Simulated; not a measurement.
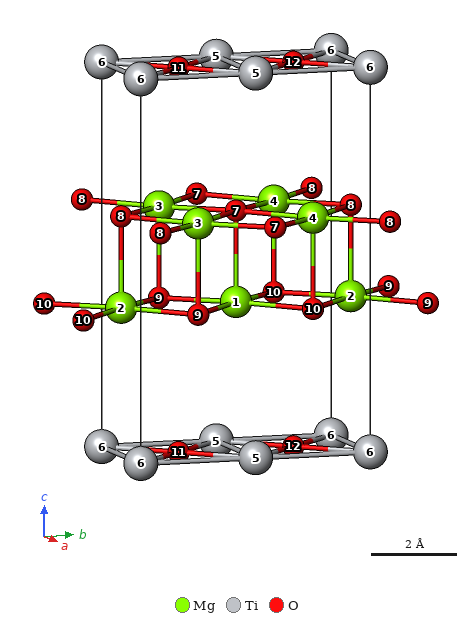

The structure (ball-and-stick view of the cell of the calculation, seen slightly off an axis; bonded neighbours outside the cell are drawn too; atoms are numbered from 1 in the order of the input). Near neighbours in the crystal (not all of them lie inside the picture): Mg has 5 O at 2.04 to 2.20 Å; Ti has 4 O at 2.04 Å and 4 Ti at 2.89 Å; O has 5 Mg at 2.04 to 2.20 Å; O has 4 Ti at 2.04 Å.

**Single-point calculation, with input and output: Mg2TiO3**

The run: single-point calculation of Mg2TiO3 (P-4m2, 12 atoms in the cell). Method and program: DFT PBE, scalar-relativistic, plane waves, PAW, spin-polarised.

The structure was made by a generator, so it may or may not be a known phase. Figures and captions count atoms from 1; the log counts them from 0 in places.

Output:
```
Engine: dft, x86_64-unknown-linux-gnu
Pseudopotentials: kind: paw
Pseudopotential: Mg, paw, valence charge 10, recommended cutoff 420 eV (normal), Mg.paw
Pseudopotential: Ti, paw, valence charge 12, recommended cutoff 420 eV (normal), Ti.paw
Pseudopotential: O, paw, valence charge 6, recommended cutoff 420 eV (normal), O.paw
Functional definition: PBE
  parameter kappa = 0.804
  parameter beta = 0.06672455060314922
  exchange = pbe_x(kappa = kappa, mu = beta*pi^2/3)
  correlation = pbe_c(beta = beta)
Crystal: 12 atoms, lattice volume = 154.403 Å³
Basis set: ecut = 420 eV, 3041 PW (Γ), exchange–correlation on 40×80×128 points (8 copies of the dense FFT grid, shifted against one another)
Bands: 63, of which v1, the nominal top of the filled ones, is band 50 counted from 1 (49 counted from 0)
Symmetry: 8 space group operations
Space group: P-4m2 (ITA 115), of the structure as read, at distance tolerance 5.4e-5 Å
Magnetic group: BNS 115.283 (UNI 943), of the structure as read, at distance tolerance 5.4e-5 Å
k-points: 45 of 128 (time reversal used)
Non-local potential: Mg, projectors of the file, l = 0: 3, l = 1: 2, l = 2: 1
Non-local potential: Ti, projectors of the file, l = 0: 3, l = 1: 2, l = 2: 3, l = 3: 1
Non-local potential: O, projectors of the file, l = 0: 2, l = 1: 2, l = 2: 1
PAW form: soft (Blöchl's): semilocal exchange-correlation on the pseudo side does not see the compensation charge
PAW one-centre angular grid: Mg, 110 points (default); XC on 64 Gauss nodes
PAW one-centre angular grid: Ti, 590 points (default); XC on 64 Gauss nodes
PAW one-centre angular grid: O, 110 points (default); XC on 64 Gauss nodes
Initial density: superposition of atomic densities (chi_scale 0.1, normalization cell, long waves kept (reshape's long-wave potential 0.14 eV rms))
Starting moments: Σ|m| = 1.68 μB on 2 of 12 sites
Initial wavefunctions: pseudopotential atomic-orbital guess
Functional: x = pbe(κ = 0.804, μ = 0.2195149727645171), c = pbe(β = 0.06672455060314922)
SCF iter   1: F=—  HF=-16113.907040 eV  |F-HF|=—  |Δ(HF+E_count)|=         —  Δρ=4.11e-2 (↑3.99e-2 ↓4.11e-2)  dr2=1.09e1  dr2_m=6.15e-2  M=1.866 μB ∫|m|=1.954 μB  β_m=1.00  ethr=3.10e-3  ⟨swp⟩=6.0  Hψ=22199  notcnv=0
preconditioner: auto → Kerker (q_TF=auto, 2.538 Å⁻¹)  [metal: Δε(μ)=0.023 eV  Ē_g=10.080 eV  σ=0.200 eV  W_gap=0.07  n_scr=44 (ndim 8)  ℏωp=21.5 eV  f_vac=0.000  D(μ)=7.20/eV (n_scr^D=62)]
spin=Collinear: Kerker preconditioning applied to the charge; magnetization (m = ρ↑ − ρ↓) channel mixes plain (no charge-response kernel on spin).
SCF iter   2: F=—  HF=-16112.558423 eV  |F-HF|=—  |Δ(HF+E_count)|=    1.35e0  Δρ=2.29e-2 (↑2.29e-2 ↓2.21e-2)  dr2=4.05e0  dr2_m=1.02e-2  M=2.098 μB ∫|m|=2.173 μB  β_m=1.00  ethr=3.10e-3  ⟨swp⟩=2.3  Hψ=9256  notcnv=0  defer=319
SCF iter   3: F=—  HF=-16112.096414 eV  |F-HF|=—  |Δ(HF+E_count)|=   4.62e-1  Δρ=1.29e-2 (↑1.29e-2 ↓1.26e-2)  dr2=1.73e0  dr2_m=3.35e-3  M=2.276 μB ∫|m|=2.355 μB  β_m=1.00  ethr=3.10e-3  ⟨swp⟩=2.0  Hψ=7336  notcnv=0  defer=286
SCF iter   4: F=—  HF=-16111.862195 eV  |F-HF|=—  |Δ(HF+E_count)|=   2.34e-1  Δρ=6.28e-3 (↑6.28e-3 ↓5.98e-3)  dr2=5.73e-1  dr2_m=1.13e-3  M=2.378 μB ∫|m|=2.476 μB  β_m=1.00  ethr=1.73e-3  ⟨swp⟩=2.8  Hψ=9549  notcnv=0  defer=289
SCF iter   5: F=—  HF=-16111.800312 eV  |F-HF|=—  |Δ(HF+E_count)|=   6.19e-2  Δρ=5.79e-3 (↑5.79e-3 ↓3.34e-3)  dr2=2.15e-1  dr2_m=1.03e-2  M=2.572 μB ∫|m|=2.687 μB  β_m=1.00  ethr=5.73e-4  ⟨swp⟩=2.1  Hψ=10148  notcnv=0  defer=318
SCF iter   6: F=—  HF=-16111.785184 eV  |F-HF|=—  |Δ(HF+E_count)|=   1.51e-2  Δρ=3.56e-3 (↑3.56e-3 ↓2.89e-3)  dr2=1.14e-1  dr2_m=2.39e-3  M=2.689 μB ∫|m|=2.813 μB  β_m=1.00  ethr=2.15e-4  ⟨swp⟩=2.0  Hψ=7103  notcnv=0  defer=308
SCF iter   7: F=—  HF=-16111.786528 eV  |F-HF|=—  |Δ(HF+E_count)|=   1.34e-3  Δρ=2.21e-3 (↑1.94e-3 ↓2.21e-3)  dr2=4.60e-2  dr2_m=3.24e-4  M=2.754 μB ∫|m|=2.882 μB  β_m=0.30  ethr=1.14e-4  ⟨swp⟩=2.0  Hψ=10363  notcnv=0  defer=308
Mixer restart at iter 7: flushing history
spin-set hold released at iteration 7 (site moments contracting): the magnetisation degrees of freedom join the quasi-Newton model from the next iteration; the mixer history was flushed
SCF iter   8: F=—  HF=-16111.787334 eV  |F-HF|=—  |Δ(HF+E_count)|=   8.06e-4  Δρ=1.53e-3 (↑1.28e-3 ↓1.53e-3)  dr2=2.95e-2  dr2_m=8.65e-4  M=2.787 μB ∫|m|=2.919 μB  β_m=0.52  ethr=4.60e-5  ⟨swp⟩=1.2  Hψ=6510  notcnv=0  defer=297
SCF iter   9: F=—  HF=-16111.791607 eV  |F-HF|=—  |Δ(HF+E_count)|=   4.27e-3  Δρ=1.12e-3 (↑1.04e-3 ↓1.12e-3)  dr2=1.73e-2  dr2_m=1.04e-3  M=2.855 μB ∫|m|=2.995 μB  β_m=0.72  ethr=2.95e-5  ⟨swp⟩=1.3  Hψ=5460  notcnv=0  defer=297
SCF iter  10: F=—  HF=-16111.792068 eV  |F-HF|=—  |Δ(HF+E_count)|=   4.61e-4  Δρ=5.64e-4 (↑5.64e-4 ↓5.18e-4)  dr2=6.96e-3  dr2_m=1.99e-4  M=2.951 μB ∫|m|=3.102 μB  β_m=0.82  ethr=1.73e-5  ⟨swp⟩=1.8  Hψ=6303  notcnv=0  defer=297
SCF iter  11: F=—  HF=-16111.791379 eV  |F-HF|=—  |Δ(HF+E_count)|=   6.90e-4  Δρ=2.92e-4 (↑2.59e-4 ↓2.92e-4)  dr2=2.20e-3  dr2_m=9.00e-6  M=2.999 μB ∫|m|=3.156 μB  β_m=0.89  ethr=6.96e-6  ⟨swp⟩=2.0  Hψ=6191  notcnv=0  defer=297
SCF iter  12: F=—  HF=-16111.790900 eV  |F-HF|=—  |Δ(HF+E_count)|=   4.78e-4  Δρ=2.30e-4 (↑2.30e-4 ↓1.66e-4)  dr2=4.85e-4  dr2_m=3.17e-5  M=3.027 μB ∫|m|=3.188 μB  β_m=0.94  ethr=2.20e-6  ⟨swp⟩=2.0  Hψ=7488  notcnv=0  defer=297
SCF iter  13: F=—  HF=-16111.790858 eV  |F-HF|=—  |Δ(HF+E_count)|=   4.22e-5  Δρ=1.81e-4 (↑1.81e-4 ↓1.36e-4)  dr2=1.10e-4  dr2_m=1.04e-5  M=3.026 μB ∫|m|=3.187 μB  β_m=0.84  ethr=4.85e-7  ⟨swp⟩=2.0  Hψ=7554  notcnv=0  defer=297
SCF iter  14: F=—  HF=-16111.790834 eV  |F-HF|=—  |Δ(HF+E_count)|=   2.43e-5  Δρ=5.97e-5 (↑5.97e-5 ↓4.27e-5)  dr2=1.79e-5  dr2_m=1.91e-6  M=3.024 μB ∫|m|=3.184 μB  β_m=0.92  ethr=1.10e-7  ⟨swp⟩=2.0  Hψ=8052  notcnv=0  defer=297
SCF iter  15: F=—  HF=-16111.790774 eV  |F-HF|=—  |Δ(HF+E_count)|=   6.00e-5  Δρ=2.04e-5 (↑2.04e-5 ↓1.56e-5)  dr2=1.81e-6  dr2_m=2.38e-7  M=3.023 μB ∫|m|=3.182 μB  β_m=0.96  ethr=1.79e-8  ⟨swp⟩=2.0  Hψ=9380  notcnv=0  defer=297
SCF iter  16: F=—  HF=-16111.790774 eV  |F-HF|=—  |Δ(HF+E_count)|=   7.83e-7  Δρ=9.25e-6 (↑9.25e-6 ↓5.89e-6)  dr2=2.70e-7  dr2_m=1.96e-8  M=3.022 μB ∫|m|=3.181 μB  β_m=0.94  ethr=1.81e-9  ⟨swp⟩=2.5  Hψ=9386  notcnv=0  defer=296
iter 17 did not close the SCF: its close was put off for a magnetic moment that had not settled (scf_convergence_deferred on its scf_iter line)
SCF iter  17: F=-16111.790774 eV  HF=-16111.790775 eV  |F-HF|=4.44e-8  |Δ(HF+E_count)|=   5.26e-8  Δρ=5.20e-6 (↑5.20e-6 ↓2.03e-6)  dr2=6.70e-8  dr2_m=8.76e-9  M=3.023 μB ∫|m|=3.182 μB  β_m=0.86  ethr=1.00e-10  ⟨swp⟩=11.4  Hψ=24312  notcnv=0
SCF iter  18: F=-16111.790775 eV  HF=-16111.790775 eV  |F-HF|=6.33e-10  |Δ(HF+E_count)|=  4.11e-10  Δρ=8.02e-7 (↑8.02e-7 ↓7.71e-7)  dr2=4.80e-9  dr2_m=1.96e-10  M=3.022 μB ∫|m|=3.181 μB  ethr=6.70e-11  ⟨swp⟩=2.0  Hψ=16577  notcnv=0
SCF 1 converged in 18 iterations: F = -16111.790775 eV  dr2 = 4.80e-9
  greatest PAW one-centre occupation: 1.000 electrons in one spin orbital (limit 2), on the Mg atom at site 3 (counted from 0), in its partial waves of l = 0
```

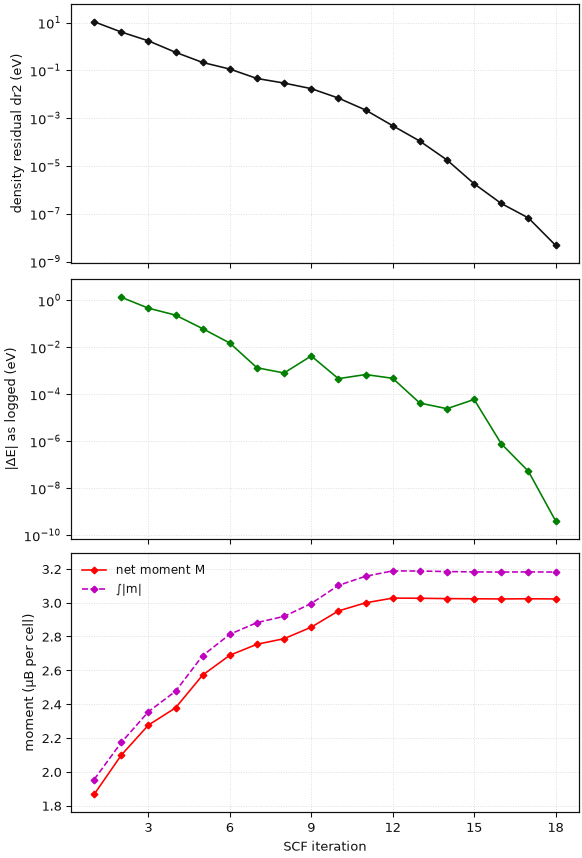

Convergence of the self-consistent field: density residual dr2, size of the energy change and magnetic moment against the SCF iteration. The residual falls at every step. The net moment goes from 1.9 to 3.0 μB per cell.

```
SCF converged after 18 iterations
Magnetization: 3.0225 μB (51.5112 up, 48.4888 down)
Absolute magnetization: 3.1816 μB (∫|ρ↑−ρ↓|, with the PAW one-centre terms)
Spin contamination: 0.0133 ħ² per cell (⟨S²⟩ above its minimum at these occupations)
Per-site moments (μB) at R_I (Å): [(0.0005171692174325198, 0.8424940768999734), (0.0005171692174324944, 0.8424940768999732), (0.0005171698532347548, 0.8424940768999734), (0.0005171698532347099, 0.8424940768999732), (0.8175177850887321, 0.8423653259974572), (0.8175177850887321, 0.8423653259974572), (0.022855438114528448, 0.8424940768999734), (0.02285543811452844, 0.8424940768999732), (0.022855442236731485, 0.8424940768999734), (0.022855442236731454, 0.8424940768999732), (-0.03192001680391923, 0.8423653259974572), (-0.03192001680391923, 0.8423653259974572)]
Free energy (F): -16111.790775 eV
Harris-Foulkes:  -16111.790775 eV  (|F-HF|=6.33e-10)
Internal energy: -16111.728218 eV  (E = F + TS)
E sigma→0 (E₀):  -16111.759496 eV
Entropy (-TS):   -0.062557 eV (-5.213 meV/atom)
Fermi energy:    8.540061 eV
--- Per-component energies (eV) ---
  E_band       = -1769.396467
  E_kinetic    = 1913.340053
  E_local      = -11486.575456  (includes V_loc(G=0)·N_el)
  E_nonlocal   = 686.753283
  E_hartree    = 4374.841124
  E_xc         = -760.298048
  E_vxc        = -967.336468  (∫ρ·V_xc dr)
  E_paw        = -4212.933109  (= ΣΔE_a)
  E_vpaw       = -665.275340  (= ΣTr[D̂ρ^β])
  E_aug_tail   = 0.015007  (compensation charges beyond the density's cutoff)
  E_ewald      = -6626.871071
  E_smearing   = -0.062557  (= −TS)
  E_closure    = -0.000000  (closes the sum)
  Σ components = -16111.790775   (vs F -16111.790775, Δ=0.00e0)
--- Forces (eV/Å), atoms counted from 1 ---
  atom   1  Mg    -0.00000000     0.00000000     0.00038263
  atom   2  Mg    -0.00000000     0.00000000     0.00038263
  atom   3  Mg    -0.00000000     0.00000000    -0.00038216
  atom   4  Mg     0.00000000     0.00000000    -0.00038216
  atom   5  Ti     0.00000000     0.00000000    -0.00000052
  atom   6  Ti     0.00000000     0.00000000    -0.00000052
  atom   7  O      0.00000000     0.00000000     0.00057340
  atom   8  O      0.00000000     0.00000000     0.00057340
  atom   9  O     -0.00000000     0.00000000    -0.00057355
  atom  10  O     -0.00000000     0.00000000    -0.00057355
  atom  11  O      0.00000000     0.00000000     0.00000038
  atom  12  O      0.00000000     0.00000000     0.00000038
  max |Σ_I F_I| component: 4.00e-7 eV/Å
--- Stress (GPa, compression-positive) ---
        0.075661      -0.000000       0.000000
       -0.000000       0.075661      -0.000000
        0.000000      -0.000000       0.049983
  P = ⅓ Tr σ = 0.0671 GPa (0.671 kbar)
--- Band table (eV; the first three rows and the last of 90) ---
  k-point 0 ↑: bands = ["-66.0367", "-66.0310", "-66.0294", "-66.0294", "-49.6928", "-49.6405", "-32.8908", "-32.8699", "-32.8699", "-32.8518", "-32.7885", "-32.7881", "-32.7352", "-32.7352", "-32.7220", "-32.7220", "-32.7206", "-32.7204", "-26.3352", "-26.0189", "-25.9726", "-25.7901", "-25.7901", "-25.7198", "-12.3264", "-11.1991", "-10.3325", "-9.5957", "-9.3144", "-9.3127", "0.1016", "1.5177", "2.1805", "2.4351", "2.4903", "2.6599", "3.1934", "3.7063", "3.7063", "5.2424", "5.3365", "5.3448", "5.7152", "5.7152", "6.0165", "6.0240", "6.0883", "6.2570", "6.2570", "6.7263", "8.0784", "9.3102", "9.3102", "9.5615", "9.6008", "9.7165", "10.0339", "10.3766", "10.6870", "11.2987", "12.4475", "13.0136", "13.4456"]
  k-point 1 ↑: bands = ["-66.0367", "-66.0310", "-66.0294", "-66.0294", "-49.6928", "-49.6405", "-32.8908", "-32.8699", "-32.8699", "-32.8518", "-32.7885", "-32.7881", "-32.7352", "-32.7352", "-32.7220", "-32.7220", "-32.7206", "-32.7204", "-26.3352", "-26.0189", "-25.9726", "-25.7901", "-25.7901", "-25.7198", "-12.3263", "-11.1991", "-10.3328", "-9.5954", "-9.3144", "-9.3127", "0.1012", "1.5179", "2.2176", "2.3681", "2.4896", "2.6101", "3.3730", "3.7063", "3.7063", "5.0126", "5.2577", "5.3583", "5.7149", "5.7149", "6.0167", "6.0242", "6.0883", "6.2575", "6.2575", "7.0996", "8.0275", "9.3099", "9.3099", "9.5615", "9.6008", "9.7204", "9.9593", "10.0320", "10.7764", "11.4209", "12.3232", "13.4457", "13.4516"]
  k-point 2 ↑: bands = ["-66.0367", "-66.0310", "-66.0294", "-66.0294", "-49.6928", "-49.6405", "-32.8908", "-32.8699", "-32.8699", "-32.8518", "-32.7885", "-32.7881", "-32.7352", "-32.7352", "-32.7220", "-32.7220", "-32.7206", "-32.7204", "-26.3352", "-26.0189", "-25.9726", "-25.7901", "-25.7901", "-25.7198", "-12.3263", "-11.1991", "-10.3331", "-9.5951", "-9.3144", "-9.3127", "0.1006", "1.5178", "2.2665", "2.3150", "2.4888", "2.5482", "3.5801", "3.7062", "3.7062", "4.7020", "5.2729", "5.3796", "5.7145", "5.7145", "6.0166", "6.0241", "6.0884", "6.2580", "6.2580", "7.4519", "7.9778", "9.3097", "9.3097", "9.5615", "9.5904", "9.6009", "9.7242", "10.0302", "10.8043", "11.5514", "12.2157", "13.4457", "14.1139"]
  k-point 44 ↓: bands = ["-66.0266", "-66.0266", "-66.0266", "-66.0266", "-48.5811", "-48.5811", "-32.8633", "-32.8633", "-32.8633", "-32.8633", "-32.7852", "-32.7852", "-32.7849", "-32.7849", "-32.7483", "-32.7483", "-32.7480", "-32.7480", "-25.3984", "-25.3984", "-25.0743", "-25.0743", "-24.5805", "-24.5805", "-11.5994", "-11.5994", "-9.1189", "-9.1189", "-9.1183", "-9.1183", "1.2954", "1.2954", "2.0013", "2.0013", "2.8751", "2.8751", "2.9406", "2.9406", "3.0658", "3.0658", "4.7887", "4.7887", "4.8072", "4.8072", "5.5832", "5.5832", "5.6219", "5.6219", "9.3016", "9.3016", "9.5914", "9.5914", "10.0847", "10.0847", "11.2671", "11.2671", "12.5072", "12.5072", "13.7281", "13.7281", "13.8173", "13.8173", "15.5816"]
--- Löwdin populations: 12 sites ---
  site symbol       q [e]    m [muB]
     0     Mg      8.4627     0.0044
     1     Mg      8.4627     0.0044
     2     Mg      8.4627     0.0044
     3     Mg      8.4627     0.0044
     4     Ti     11.2110     1.4826
     5     Ti     11.2110     1.4826
     6      O      7.3835     0.0221
     7      O      7.3835     0.0221
     8      O      7.3835     0.0221
     9      O      7.3835     0.0221
    10      O      6.7239    -0.0423
    11      O      6.7239    -0.0423
  spilling = 0.007456 (of n_electrons = 100.000000)
```

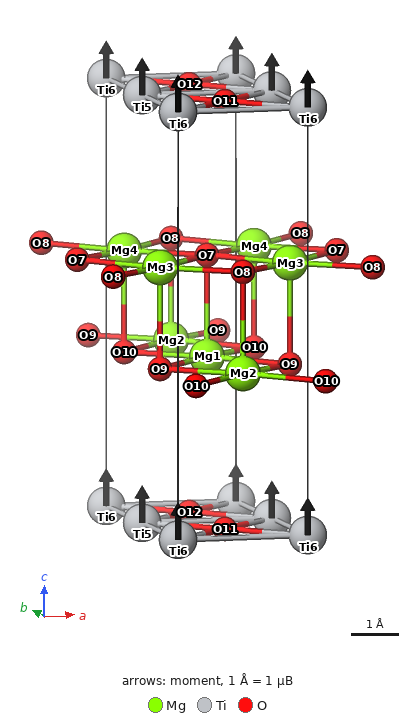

Magnetic moments of the sites as black arrows (ball-and-stick view of the cell of the calculation, seen slightly off an axis; bonded neighbours outside the cell are drawn too; atoms are numbered from 1 in the order of the input); small moments hardly show. The run is collinear, so the axis drawn is arbitrary. Site moments: Ti5, Ti6 (0.82 μB). They are counted near the atoms and needn't add up to the moment of the cell.

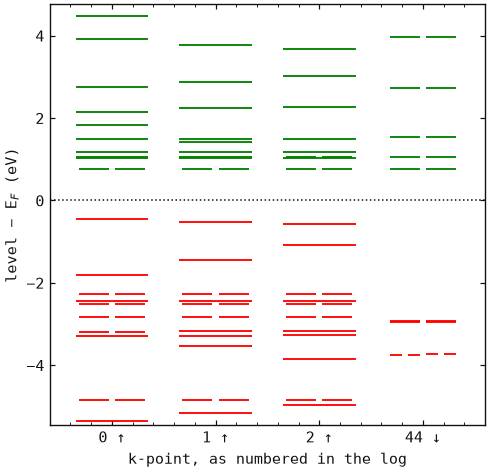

Kohn–Sham levels near the Fermi level (dotted) at the few k-points that the log prints; levels within 0.02 eV of each other stand side by side. The system is metallic on the full mesh.

This output came from the following input.

Input:
```yaml
crystal:
  lattice:
    - [2.8879623479, 0.0, 0.0]
    - [0.0, 5.7759246957, 0.0]
    - [0.0, 0.0, 9.2563959846]
  atoms:
    - { symbol: Mg, position: [0.5, 0.5, 0.3832424074] }
    - { symbol: Mg, position: [0.5, 0.0, 0.3832424074] }
    - { symbol: Mg, position: [1.0, 0.25, 0.6167575926] }
    - { symbol: Mg, position: [1.0, 0.75, 0.6167575926] }
    - { symbol: Ti, position: [0.0, 0.5, 0.0], spin: 0.84 }
    - { symbol: Ti, position: [0.0, 1.0, 0.0], spin: 0.84 }
    - { symbol: O, position: [0.5, 0.5, 0.6206149608] }
    - { symbol: O, position: [0.5, 0.0, 0.6206149608] }
    - { symbol: O, position: [1.0, 0.25, 0.3793850392] }
    - { symbol: O, position: [1.0, 0.75, 0.3793850392] }
    - { symbol: O, position: [0.5, 0.25, 0.0] }
    - { symbol: O, position: [0.5, 0.75, 0.0] }
basis:
  ecutwfc: 420
kpoints:
  mp_grid: { grid: [8, 4, 4] }
hamiltonian:
  xc: pbe
scf:
  occupations: { method: gaussian, width: 0.2 }
  lower_state_search: "off"
output:
  forces: true
  stress: true
  eigenvalues: true
  populations: true
magnetization:
  spin_polarized: true
```

Launch command:
```bash
dft run input.yaml --threads 1 --pin off --max-ram 2560MiB --backend cpu --events-out ev --progress --plain --runs-dir out
```

Summary:

| quantity | value |
| --- | --- |
| outcome | converged |
| space group (tolerance 0.01 Å) | P-4m2 (115) |
| electrons treated | 100 |
| free energy | −16111.7908 eV |
| Fermi energy | 8.540 eV |
| gap on the k-point mesh | none (metallic) |
| net moment of the cell | 3.02 μB |
| integrated absolute moment | 3.18 μB |
| pressure | 0.07 GPa |
| largest force (length of the vector) | 0.001 eV/Å |
| hardware | 1 thread of Intel Xeon (Granite Rapids), 192 GiB of memory available, shared host |
| wall time | 77 s |
| peak memory | 0.82 GiB |
